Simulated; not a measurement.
# Dielectric function of KTaO₃

KTaO₃ (space group Pm3̄m, No. 221), with a = 3.988 Å. The run used r²SCAN, for independent particles, on a mesh of 6 × 6 × 6 k-points, with Gaussian lines of 0.17 eV full width.

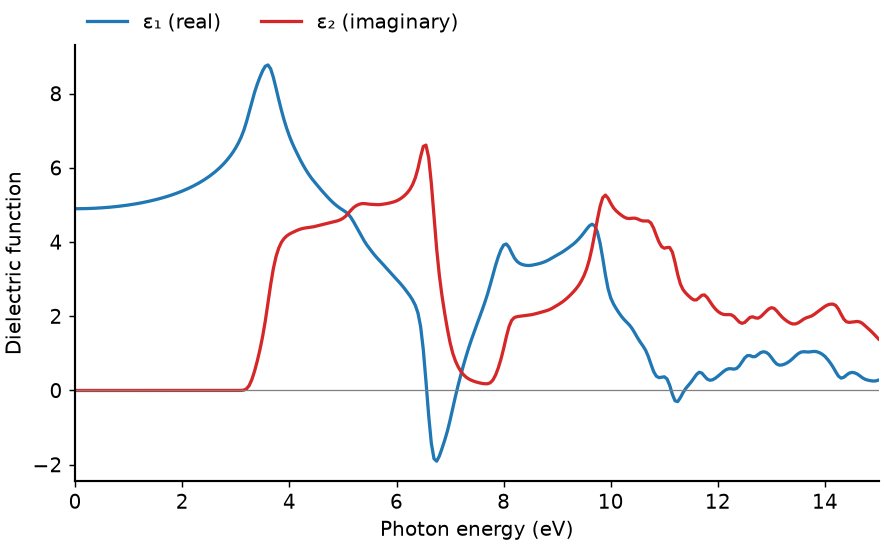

With the ions held still, the dielectric constant at zero frequency is 4.90; its root, 2.21, is the refractive index between the lattice vibrations and the gap. ε₂ is largest at 6.5 eV, where it reaches 6.61, with further clear peaks at 9.9, 13.0 and 14.1 eV. ε₁ first turns negative at 6.6 eV. The smallest vertical gap on the mesh is 3.27 eV.

Small bumps, above all near the onset, can be left over from the k-mesh. The attraction between electron and hole is left out; it would move strength to lower energies. Local fields are left out too. The smallest gap of all, 2.63 eV on the mesh, is indirect; the weak absorption that sets in there needs phonons and is missing here. r²SCAN as a rule gives too small gaps, so direct absorption probably starts at a higher energy in the real crystal. Spin–orbit coupling, sizeable for Ta, isn't included.

Unless a measurement is named, the values are calculated.

Cost of the run (SCF and optical response, r2SCAN, KTaO3, 5 atoms, k-mesh 6×6×6, cutoff 500 eV, dense mesh 6×6×6): 9.1 s of wall time on 4 threads of Intel Xeon Platinum 8488C (Sapphire Rapids), shared host.
